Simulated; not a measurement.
## Geometry relaxation of Zr₉CoO₂₀ (charge +1) (part 1 of 6)

The run: geometry relaxation of Zr₉CoO₂₀ (defect cell, 30 atoms in the cell, total charge +1). Method and program: DFT PBE, scalar-relativistic, plane waves, PAW, spin-polarised.

The structure derives from a Materials Project entry. It belongs to a series of runs on one base structure; here: Co on a Zr site (a), charge +1, atoms relaxed at the host's cell. Figures and captions count atoms from 1; the log counts them from 0 in places.

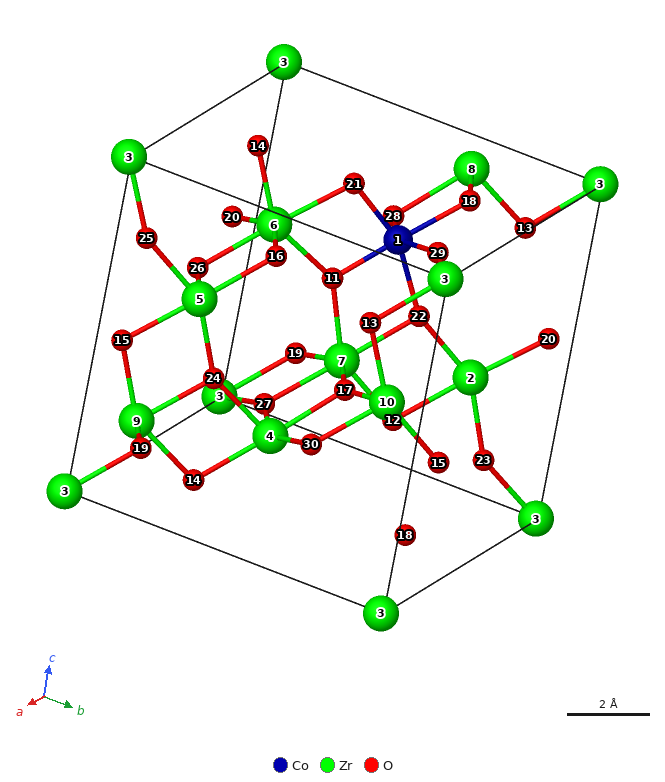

Figure 1. The input geometry (ball-and-stick view of the cell of the calculation, seen slightly off an axis; atoms are numbered from 1 in the order of the input).

Results in brief:

| quantity | value |
| --- | --- |
| outcome | converged |
| electrons treated | 244 |
| free energy | −54179.9037 eV |
| Fermi energy | 6.996 eV |
| gap on the k-point mesh | 0.48 eV |
| net moment of the cell | 2.00 μB |
| integrated absolute moment | 2.30 μB |
| final volume | 437.16 Å³ |
| largest force (length of the vector) at the end | 0.007 eV/Å |
| hardware | 4 threads of Intel Xeon (Granite Rapids), 64 GiB of memory available, shared host |
| wall time | 5.2 min (CPU time 20 min) |
| peak memory | 1.9 GiB |

Remarks:

Semilocal DFT without U tends to delocalise the d electrons of such compounds and to underestimate the gap.

Input file:
```yaml
crystal:
  lattice:
    - [-2.0155992981, -6.0467978943, -5.3802048056]
    - [6.0467978943, -2.0155992981, 5.3802048056]
    - [-6.0467978943, 2.0155992981, 5.3802048056]
  atoms:
    - { symbol: Co, position: [0.3996052343, 0.5897415337, 0.7978119415], spin: 3.0 }
    - { symbol: Zr, position: [0.2050091674, 0.802364667, 0.4089942034] }
    - { symbol: Zr, position: [-0.0080565497, -0.010873424, -0.0051783487] }
    - { symbol: Zr, position: [0.5912865715, 0.4021672405, 0.1973807233] }
    - { symbol: Zr, position: [0.8055548673, 0.2023248766, 0.5945129177] }
    - { symbol: Zr, position: [0.5029369568, 0.258095509, 0.7521029517] }
    - { symbol: Zr, position: [0.2937500992, 0.4497108793, 0.3556846917] }
    - { symbol: Zr, position: [0.1082170352, 0.6484330475, 0.9491160053] }
    - { symbol: Zr, position: [0.6885685623, 0.0391328453, 0.1377739163] }
    - { symbol: Zr, position: [0.8985739293, 0.8491428839, 0.5484949814] }
    - { symbol: O, position: [0.3999053698, 0.4185549988, 0.6205647541] }
    - { symbol: O, position: [0.2018125913, 0.5972690255, 0.2054378214] }
    - { symbol: O, position: [0.0086599564, 0.7998394057, 0.7997676916] }
    - { symbol: O, position: [0.5926292875, 0.2016992767, 0.9929103348] }
    - { symbol: O, position: [0.7912748444, 0.9921804579, 0.3902667916] }
    - { symbol: O, position: [0.8087414237, 0.4047935371, 0.7980255888] }
    - { symbol: O, position: [0.5963099697, 0.5970804532, 0.4075123935] }
    - { symbol: O, position: [0.3969298685, 0.7771058892, -0.0170006233] }
    - { symbol: O, position: [-0.0113069593, 0.1877742239, 0.1956511626] }
    - { symbol: O, position: [0.2011953925, 0.008869233, 0.5993694828] }
    - { symbol: O, position: [0.491870912, 0.4648633781, 0.9471889987] }
    - { symbol: O, position: [0.2988185808, 0.6538567232, 0.5645442581] }
    - { symbol: O, position: [0.103963438, 0.8468887981, 0.1492764125] }
    - { symbol: O, position: [0.6894543189, 0.2423654011, 0.3391473703] }
    - { symbol: O, position: [0.9006447263, 0.0503837839, 0.7483973165] }
    - { symbol: O, position: [0.5026550333, 0.0574707605, 0.5494405425] }
    - { symbol: O, position: [0.293723637, 0.2462559799, 0.1522090048] }
    - { symbol: O, position: [0.106329733, 0.4444917147, 0.7329299288] }
    - { symbol: O, position: [0.6819592656, 0.8271976865, 0.9266758116] }
    - { symbol: O, position: [0.897810047, 0.6500727191, 0.3495606438] }
  host:
    lattice:
      - [-2.0155992981, 2.0155992981, 5.3802048056]
      - [2.0155992981, -2.0155992981, 5.3802048056]
      - [2.0155992981, 2.0155992981, -5.3802048056]
    atoms:
      - { symbol: Zr, position: [0.0, 0.0, 0.0] }
      - { symbol: Zr, position: [0.75, 0.25, 0.5] }
      - { symbol: O, position: [0.7988187034, 0.7988187034, 0.0] }
      - { symbol: O, position: [0.2011812966, 0.2011812966, 0.0] }
      - { symbol: O, position: [0.9511812966, 0.4511812966, 0.5] }
      - { symbol: O, position: [0.5488187034, 0.0488187034, 0.5] }
total_charge: 1
basis:
  ecutwfc: 420
  xc_grid: 2
kpoints:
  mp_grid: { grid: [2, 2, 2], shift: [0.5, 0.5, 0.5] }
hamiltonian:
  xc: pbe
scf:
  occupations: { method: gaussian, width: 0.01 }
output:
  forces: true
  stress: false
  eigenvalues: true
  populations: true
  charged_corrections:
    defect_position: [0.4, 0.6, 0.8]
    epsilon: [[18.1445, 0.0, 0.0], [0.0, 18.1445, 0.0], [0.0, 0.0, 14.8042]]
  write_density: true
  write_potential: true
  elf: true
  volumetric_format: npy
magnetization:
  spin_polarized: true
relax:
  adjacent_minimum: "off"
  f_tol: 0.025
  max_steps: 45
```

Launched with:
```bash
dft run input.yaml --threads 4 --pin off --max-ram 10240MiB --backend cpu --events-out ev --progress --plain --runs-dir out
```

Log:
```
Engine: dft, x86_64-unknown-linux-gnu
Pseudopotentials: kind: paw
Pseudopotential: Co, paw, valence charge 17, recommended cutoff 420 eV (normal), Co.paw
Pseudopotential: Zr, paw, valence charge 12, recommended cutoff 420 eV (normal), Zr.paw
Pseudopotential: O, paw, valence charge 6, recommended cutoff 420 eV (normal), O.paw
Functional definition: PBE
  parameter kappa = 0.804
  parameter beta = 0.06672455060314922
  exchange = pbe_x(kappa = kappa, mu = beta*pi^2/3)
  correlation = pbe_c(beta = beta)
Crystal: 30 atoms, lattice volume = 437.157 Å³
Basis set: ecut = 420 eV, 8469 PW (Γ), exchange–correlation on 120×120×120 points (8 copies of the dense FFT grid, shifted against one another)
Bands: 154, of which v1, the nominal top of the filled ones, is band 122 counted from 1 (121 counted from 0)
Symmetry: 1 space group operations
Space group: P1 (ITA 1), of the structure as read, at distance tolerance 7.6e-5 Å
Magnetic group: BNS 1.1 (UNI 1), of the structure as read, at distance tolerance 7.6e-5 Å
k-points: 4 of 8 (time reversal used)
Non-local potential: Co, projectors of the file, l = 0: 3, l = 1: 2, l = 2: 3, l = 3: 1
Non-local potential: Zr, projectors of the file, l = 0: 3, l = 1: 2, l = 2: 2, l = 3: 2
Non-local potential: O, projectors of the file, l = 0: 2, l = 1: 2, l = 2: 1
PAW form: soft (Blöchl's): semilocal exchange-correlation on the pseudo side does not see the compensation charge
PAW one-centre angular grid: Co, 590 points (default); XC on 64 Gauss nodes
PAW one-centre angular grid: Zr, 590 points (default); XC on 64 Gauss nodes
PAW one-centre angular grid: O, 110 points (default); XC on 64 Gauss nodes
Initial density: superposition of atomic densities (chi_scale 0.1, normalization cell, long waves kept (reshape's long-wave potential 0.09 eV rms))
Starting moments: Σ|m| = 3 μB on 1 of 30 sites
Initial wavefunctions: pseudopotential atomic-orbital guess
Functional: x = pbe(κ = 0.804, μ = 0.2195149727645171), c = pbe(β = 0.06672455060314922)
SCF iter   1: F=—  HF=-54183.639609 eV  |F-HF|=—  |Δ(HF+E_count)|=         —  Δρ=3.12e-2 (↑3.12e-2 ↓3.05e-2)  dr2=2.08e1  dr2_m=2.77e-1  M=3.616 μB ∫|m|=3.775 μB  β_m=0.30  ethr=3.10e-3  ⟨swp⟩=4.0  Hψ=3853  notcnv=0  defer=76
Mixer restart at iter 1: flushing history
preconditioner: auto → Kerker (q_TF=auto, 2.476 Å⁻¹)  [metal: Δε(μ)=0.009 eV  Ē_g=10.492 eV  σ=0.010 eV  W_gap=0.40  n_scr=104 (ndim 8)  ℏωp=22.7 eV  f_vac=0.004  D(μ)=64.13/eV (n_scr^D=1016)]
spin=Collinear: Kerker preconditioning applied to the charge; magnetization (m = ρ↑ − ρ↓) channel mixes plain (no charge-response kernel on spin).
SCF iter   2: F=—  HF=-54181.511027 eV  |F-HF|=—  |Δ(HF+E_count)|=    2.13e0  Δρ=2.19e-2 (↑2.19e-2 ↓2.10e-2)  dr2=1.10e1  dr2_m=1.40e-1  M=3.561 μB ∫|m|=3.746 μB  β_m=0.57  ethr=3.10e-3  ⟨swp⟩=2.5  Hψ=1743  notcnv=0  defer=209
SCF iter   3: F=—  HF=-54179.624692 eV  |F-HF|=—  |Δ(HF+E_count)|=    1.89e0  Δρ=1.35e-2 (↑1.02e-2 ↓1.35e-2)  dr2=3.59e0  dr2_m=9.90e-2  M=3.447 μB ∫|m|=3.622 μB  β_m=0.60  ethr=3.10e-3  ⟨swp⟩=2.6  Hψ=1997  notcnv=0  defer=209
SCF iter   4: F=—  HF=-54179.309935 eV  |F-HF|=—  |Δ(HF+E_count)|=   3.15e-1  Δρ=1.10e-2 (↑1.09e-2 ↓1.10e-2)  dr2=1.31e0  dr2_m=2.64e-1  M=2.908 μB ∫|m|=3.241 μB  β_m=0.65  ethr=1.47e-3  ⟨swp⟩=2.2  Hψ=2209  notcnv=0  defer=206
SCF iter   5: F=—  HF=-54179.278120 eV  |F-HF|=—  |Δ(HF+E_count)|=   3.18e-2  Δρ=1.02e-2 (↑7.59e-3 ↓1.02e-2)  dr2=3.65e-1  dr2_m=2.42e-1  M=2.647 μB ∫|m|=3.001 μB  β_m=0.82  ethr=5.39e-4  ⟨swp⟩=2.6  Hψ=1924  notcnv=0  defer=206
SCF iter   6: F=—  HF=-54179.519023 eV  |F-HF|=—  |Δ(HF+E_count)|=   2.41e-1  Δρ=1.08e-2 (↑6.56e-3 ↓1.08e-2)  dr2=4.17e-1  dr2_m=2.30e-1  M=2.000 μB ∫|m|=2.548 μB  β_m=0.70  ethr=1.50e-4  ⟨swp⟩=2.6  Hψ=2450  notcnv=0  defer=207
SCF iter   7: F=—  HF=-54179.620251 eV  |F-HF|=—  |Δ(HF+E_count)|=         —  Δρ=6.54e-3 (↑6.54e-3 ↓4.23e-3)  dr2=2.70e-1  dr2_m=2.97e-2  M=2.000 μB ∫|m|=2.348 μB  β_m=0.91  ethr=1.50e-4  ⟨swp⟩=3.0  Hψ=2297  notcnv=0  defer=207
Mixer restart at iter 7: flushing history
SCF iter   8: F=—  HF=-54179.640766 eV  |F-HF|=—  |Δ(HF+E_count)|=         —  Δρ=9.02e-3 (↑4.14e-3 ↓9.02e-3)  dr2=4.46e-1  dr2_m=3.10e-2  M=2.000 μB ∫|m|=2.302 μB  β_m=0.91  ethr=1.11e-4  ⟨swp⟩=3.0  Hψ=2470  notcnv=0  defer=217
Mixer restart at iter 8: flushing history
SCF iter   9: F=—  HF=-54179.779015 eV  |F-HF|=—  |Δ(HF+E_count)|=   1.38e-1  Δρ=1.21e-2 (↑1.00e-2 ↓1.21e-2)  dr2=1.27e0  dr2_m=9.05e-3  M=2.000 μB ∫|m|=2.293 μB  β_m=0.63  ethr=1.11e-4  ⟨swp⟩=3.9  Hψ=2307  notcnv=0  defer=217  recentre
SCF iter  10: F=—  HF=-54179.618338 eV  |F-HF|=—  |Δ(HF+E_count)|=   1.61e-1  Δρ=2.08e-3 (↑5.83e-4 ↓2.08e-3)  dr2=1.84e-2  dr2_m=2.85e-3  M=2.000 μB ∫|m|=2.293 μB  β_m=0.66  ethr=1.11e-4  ⟨swp⟩=3.0  Hψ=2475  notcnv=0  defer=216
preconditioner: auto → Resta (q_TF=auto, 2.476 Å⁻¹)  ε∞=3.8  [insulator: Δε(μ)=0.092 eV  Ē_g=15.533 eV  σ=0.010 eV  W_gap=1.00  n_scr=104 (ndim 8)  ℏωp=26.2 eV  f_vac=0.139  D(μ)=0.00/eV (n_scr^D=0)  ε∞_Penn≈3.8]
spin=Collinear: Resta preconditioning applied to the charge; magnetization (m = ρ↑ − ρ↓) channel mixes plain (no charge-response kernel on spin).
SCF iter  11: F=—  HF=-54179.616692 eV  |F-HF|=—  |Δ(HF+E_count)|=   1.65e-3  Δρ=9.32e-4 (↑7.20e-4 ↓9.32e-4)  dr2=9.02e-3  dr2_m=1.03e-3  M=2.000 μB ∫|m|=2.288 μB  β_m=0.61  ethr=7.55e-6  ⟨swp⟩=3.0  Hψ=2364  notcnv=0  defer=216
SCF iter  12: F=—  HF=-54179.615907 eV  |F-HF|=—  |Δ(HF+E_count)|=   7.85e-4  Δρ=5.03e-4 (↑2.09e-4 ↓5.03e-4)  dr2=1.83e-3  dr2_m=2.10e-4  M=2.000 μB ∫|m|=2.284 μB  β_m=0.61  ethr=3.70e-6  ⟨swp⟩=2.0  Hψ=1864  notcnv=0  defer=216
SCF iter  13: F=—  HF=-54179.615967 eV  |F-HF|=—  |Δ(HF+E_count)|=   6.04e-5  Δρ=1.45e-4 (↑1.06e-4 ↓1.45e-4)  dr2=1.40e-4  dr2_m=2.20e-5  M=2.000 μB ∫|m|=2.283 μB  β_m=0.59  ethr=7.52e-7  ⟨swp⟩=2.0  Hψ=1803  notcnv=0  defer=216
SCF iter  14: F=—  HF=-54179.616017 eV  |F-HF|=—  |Δ(HF+E_count)|=   5.00e-5  Δρ=1.43e-4 (↑3.60e-5 ↓1.43e-4)  dr2=5.90e-5  dr2_m=2.19e-5  M=2.000 μB ∫|m|=2.283 μB  β_m=0.80  ethr=5.75e-8  ⟨swp⟩=2.0  Hψ=2016  notcnv=0  defer=216
SCF iter  15: F=—  HF=-54179.616068 eV  |F-HF|=—  |Δ(HF+E_count)|=   5.05e-5  Δρ=1.06e-4 (↑5.32e-5 ↓1.06e-4)  dr2=6.13e-5  dr2_m=8.24e-6  M=2.000 μB ∫|m|=2.284 μB  β_m=0.90  ethr=2.42e-8  ⟨swp⟩=2.0  Hψ=2208  notcnv=0  defer=216
SCF iter  16: F=—  HF=-54179.616082 eV  |F-HF|=—  |Δ(HF+E_count)|=   1.43e-5  Δρ=1.28e-4 (↑4.59e-5 ↓1.28e-4)  dr2=8.58e-5  dr2_m=1.02e-5  M=2.000 μB ∫|m|=2.283 μB  β_m=0.95  ethr=2.42e-8  ⟨swp⟩=2.0  Hψ=2232  notcnv=0  defer=216
SCF iter  17: F=—  HF=-54179.616098 eV  |F-HF|=—  |Δ(HF+E_count)|=   1.62e-5  Δρ=1.14e-4 (↑4.90e-5 ↓1.14e-4)  dr2=8.38e-5  dr2_m=6.84e-6  M=2.000 μB ∫|m|=2.283 μB  β_m=0.97  ethr=2.42e-8  ⟨swp⟩=2.0  Hψ=2048  notcnv=0  defer=216
SCF iter  18: F=—  HF=-54179.616102 eV  |F-HF|=—  |Δ(HF+E_count)|=   3.38e-6  Δρ=7.82e-5 (↑5.38e-5 ↓7.82e-5)  dr2=5.12e-5  dr2_m=3.21e-6  M=2.000 μB ∫|m|=2.283 μB  β_m=0.41  ethr=2.42e-8  ⟨swp⟩=2.0  Hψ=2208  notcnv=0  defer=216
SCF iter  19: F=—  HF=-54179.616099 eV  |F-HF|=—  |Δ(HF+E_count)|=   2.98e-6  Δρ=5.63e-5 (↑2.40e-5 ↓5.63e-5)  dr2=1.86e-5  dr2_m=1.78e-6  M=2.000 μB ∫|m|=2.283 μB  β_m=0.68  ethr=2.10e-8  ⟨swp⟩=2.0  Hψ=1932  notcnv=0  defer=216
SCF iter  20: F=—  HF=-54179.616102 eV  |F-HF|=—  |Δ(HF+E_count)|=   3.75e-6  Δρ=2.50e-5 (↑1.28e-5 ↓2.50e-5)  dr2=4.43e-6  dr2_m=3.30e-7  M=2.000 μB ∫|m|=2.282 μB  β_m=0.75  ethr=7.62e-9  ⟨swp⟩=2.0  Hψ=2208  notcnv=0  defer=216
SCF iter  21: F=-54179.616098 eV  HF=-54179.616105 eV  |F-HF|=6.99e-6  |Δ(HF+E_count)|=   2.45e-6  Δρ=2.85e-5 (↑1.61e-5 ↓2.85e-5)  dr2=7.86e-6  dr2_m=4.22e-7  M=2.000 μB ∫|m|=2.282 μB  ethr=1.82e-9  ⟨swp⟩=15.9  Hψ=10620  notcnv=0
SCF 1 converged in 21 iterations: F = -54179.616098 eV  dr2 = 7.86e-6
  greatest PAW one-centre occupation: 1.001 electrons in one spin orbital (limit 2), on the Co atom at site 0 (counted from 0), in its partial waves of l = 0
relax step   1: F+E_penalty+E_count = -54179.61609789 eV  Δ(F+E_penalty+E_count) = +0.000e0 eV  max|allowed force component| = 1.305e0 eV/Å  Δτ_max = 0.0000 Å  (21 SCF iters, dr2 threshold 1.56e-5 eV, accepted)
Initial density: handed on by an earlier stage of this run
Starting moments: Σ|m| = 3 μB on 1 of 30 sites; this step starts from the density that it was given
Initial wavefunctions: those handed on with the density
iter 1 solved again at ethr=2.08e-5 eV; its pass at ethr=3.10e-3 eV (dr2=5.08e-2 eV) is discarded
SCF iter   1: F=—  HF=-54179.772647 eV  |F-HF|=—  |Δ(HF+E_count)|=         —  Δρ=3.27e-3 (↑3.27e-3 ↓3.26e-3)  dr2=5.26e-2  dr2_m=1.63e-2  M=2.000 μB ∫|m|=2.282 μB  β_m=0.65  ethr=2.08e-5  ⟨swp⟩=2.0  Hψ=3539  notcnv=0  defer=216
preconditioner: auto → Resta (q_TF=auto, 2.476 Å⁻¹)  ε∞=3.9  [insulator: Δε(μ)=0.158 eV  Ē_g=15.532 eV  σ=0.010 eV  W_gap=1.00  n_scr=104 (ndim 8)  ℏωp=26.2 eV  f_vac=0.142  D(μ)=0.00/eV (n_scr^D=0)  ε∞_Penn≈3.9]
spin=Collinear: Resta preconditioning applied to the charge; magnetization (m = ρ↑ − ρ↓) channel mixes plain (no charge-response kernel on spin).
SCF iter   2: F=—  HF=-54179.775754 eV  |F-HF|=—  |Δ(HF+E_count)|=   3.11e-3  Δρ=1.37e-3 (↑1.37e-3 ↓1.29e-3)  dr2=1.10e-2  dr2_m=2.24e-3  M=2.000 μB ∫|m|=2.280 μB  β_m=0.52  ethr=2.08e-5  ⟨swp⟩=2.5  Hψ=2251  notcnv=0  defer=217
SCF iter   3: F=—  HF=-54179.776013 eV  |F-HF|=—  |Δ(HF+E_count)|=   2.60e-4  Δρ=6.98e-4 (↑6.57e-4 ↓6.98e-4)  dr2=2.67e-3  dr2_m=6.58e-4  M=2.000 μB ∫|m|=2.276 μB  β_m=0.56  ethr=4.50e-6  ⟨swp⟩=2.0  Hψ=2247  notcnv=0  defer=217
SCF iter   4: F=—  HF=-54179.776512 eV  |F-HF|=—  |Δ(HF+E_count)|=   4.98e-4  Δρ=2.22e-4 (↑1.57e-4 ↓2.22e-4)  dr2=4.55e-4  dr2_m=4.88e-5  M=2.000 μB ∫|m|=2.275 μB  β_m=0.65  ethr=1.09e-6  ⟨swp⟩=2.0  Hψ=2036  notcnv=0  defer=217
SCF iter   5: F=—  HF=-54179.776635 eV  |F-HF|=—  |Δ(HF+E_count)|=   1.23e-4  Δρ=2.12e-4 (↑1.35e-4 ↓2.12e-4)  dr2=4.15e-4  dr2_m=2.50e-5  M=2.000 μB ∫|m|=2.274 μB  β_m=0.59  ethr=1.87e-7  ⟨swp⟩=2.0  Hψ=1819  notcnv=0  defer=217
SCF iter   6: F=—  HF=-54179.776638 eV  |F-HF|=—  |Δ(HF+E_count)|=   3.83e-6  Δρ=9.89e-5 (↑4.53e-5 ↓9.89e-5)  dr2=3.05e-5  dr2_m=1.21e-5  M=2.000 μB ∫|m|=2.273 μB  β_m=0.76  ethr=1.70e-7  ⟨swp⟩=2.0  Hψ=1822  notcnv=0  defer=217
SCF iter   7: F=—  HF=-54179.776663 eV  |F-HF|=—  |Δ(HF+E_count)|=   2.50e-5  Δρ=1.08e-4 (↑5.64e-5 ↓1.08e-4)  dr2=7.95e-5  dr2_m=5.43e-6  M=2.000 μB ∫|m|=2.273 μB  β_m=0.79  ethr=1.25e-8  ⟨swp⟩=14.6  Hψ=10616  notcnv=0
SCF iter   8: F=-54179.776648 eV  HF=-54179.776661 eV  |F-HF|=1.35e-5  |Δ(HF+E_count)|=   2.01e-6  Δρ=5.01e-5 (↑2.69e-5 ↓5.01e-5)  dr2=1.71e-5  dr2_m=1.62e-6  M=2.000 μB ∫|m|=2.273 μB  ethr=1.25e-8  ⟨swp⟩=11.6  Hψ=10271  notcnv=0
SCF 2 converged in 8 iterations: F = -54179.776648 eV  dr2 = 1.71e-5
[... from here on the iterations of each SCF are left out, up to the last one ...]
relax step   2: F+E_penalty+E_count = -54179.77664790 eV  Δ(F+E_penalty+E_count) = -1.606e-1 eV  max|allowed force component| = 6.506e-1 eV/Å  Δτ_max = 0.0620 Å  (8 SCF iters, dr2 threshold 1.00e-4 eV, accepted)
[... from here on the SCF iterations and repeated set-up lines of each step are left out, up to the last step ...]
SCF 3 converged in 9 iterations: F = -54179.824816 eV  dr2 = 1.38e-5
relax step   3: F+E_penalty+E_count = -54179.82481562 eV  Δ(F+E_penalty+E_count) = -4.817e-2 eV  max|allowed force component| = 2.044e-1 eV/Å  Δτ_max = 0.0412 Å  (9 SCF iters, dr2 threshold 2.65e-5 eV, accepted)
SCF 4 converged in 10 iterations: F = -54179.849359 eV  dr2 = 1.82e-6
relax step   4: F+E_penalty+E_count = -54179.84935881 eV  Δ(F+E_penalty+E_count) = -2.454e-2 eV  max|allowed force component| = 5.383e-1 eV/Å  Δτ_max = 0.0492 Å  (10 SCF iters, dr2 threshold 4.12e-6 eV, accepted)
SCF 5 converged in 9 iterations: F = -54179.872573 eV  dr2 = 2.14e-5
relax step   5: F+E_penalty+E_count = -54179.87257316 eV  Δ(F+E_penalty+E_count) = -2.321e-2 eV  max|allowed force component| = 3.077e-1 eV/Å  Δτ_max = 0.0397 Å  (9 SCF iters, dr2 threshold 2.86e-5 eV, accepted)
SCF 6 converged in 9 iterations: F = -54179.889323 eV  dr2 = 1.36e-5
relax step   6: F+E_penalty+E_count = -54179.88932258 eV  Δ(F+E_penalty+E_count) = -1.675e-2 eV  max|allowed force component| = 1.906e-1 eV/Å  Δτ_max = 0.0415 Å  (9 SCF iters, dr2 threshold 3.10e-5 eV, accepted)
SCF 7 converged in 9 iterations: F = -54179.896803 eV  dr2 = 3.81e-6
relax step   7: F+E_penalty+E_count = -54179.89680344 eV  Δ(F+E_penalty+E_count) = -7.481e-3 eV  max|allowed force component| = 1.470e-1 eV/Å  Δτ_max = 0.0280 Å  (9 SCF iters, dr2 threshold 1.19e-5 eV, accepted)
SCF 8 converged in 8 iterations: F = -54179.898702 eV  dr2 = 4.41e-6
relax step   8: F+E_penalty+E_count = -54179.89870187 eV  Δ(F+E_penalty+E_count) = -1.898e-3 eV  max|allowed force component| = 7.605e-2 eV/Å  Δτ_max = 0.0128 Å  (8 SCF iters, dr2 threshold 8.29e-6 eV, accepted)
SCF 9 converged in 8 iterations: F = -54179.899645 eV  dr2 = 1.01e-6
relax step   9: F+E_penalty+E_count = -54179.89964469 eV  Δ(F+E_penalty+E_count) = -9.428e-4 eV  max|allowed force component| = 3.983e-2 eV/Å  Δτ_max = 0.0058 Å  (8 SCF iters, dr2 threshold 1.55e-6 eV, accepted)
SCF 10 converged in 8 iterations: F = -54179.899949 eV  dr2 = 4.96e-8
relax step  10: F+E_penalty+E_count = -54179.89994937 eV  Δ(F+E_penalty+E_count) = -3.047e-4 eV  max|allowed force component| = 1.807e-2 eV/Å  Δτ_max = 0.0025 Å  (8 SCF iters, accepted)
SCF 11 converged in 8 iterations: F = -54179.900100 eV  dr2 = 6.62e-8
relax step  11: F+E_penalty+E_count = -54179.90010049 eV  Δ(F+E_penalty+E_count) = -1.511e-4 eV  max|allowed force component| = 1.858e-2 eV/Å  Δτ_max = 0.0024 Å  (8 SCF iters, accepted)
SCF 12 converged in 8 iterations: F = -54179.900243 eV  dr2 = 7.80e-8
```
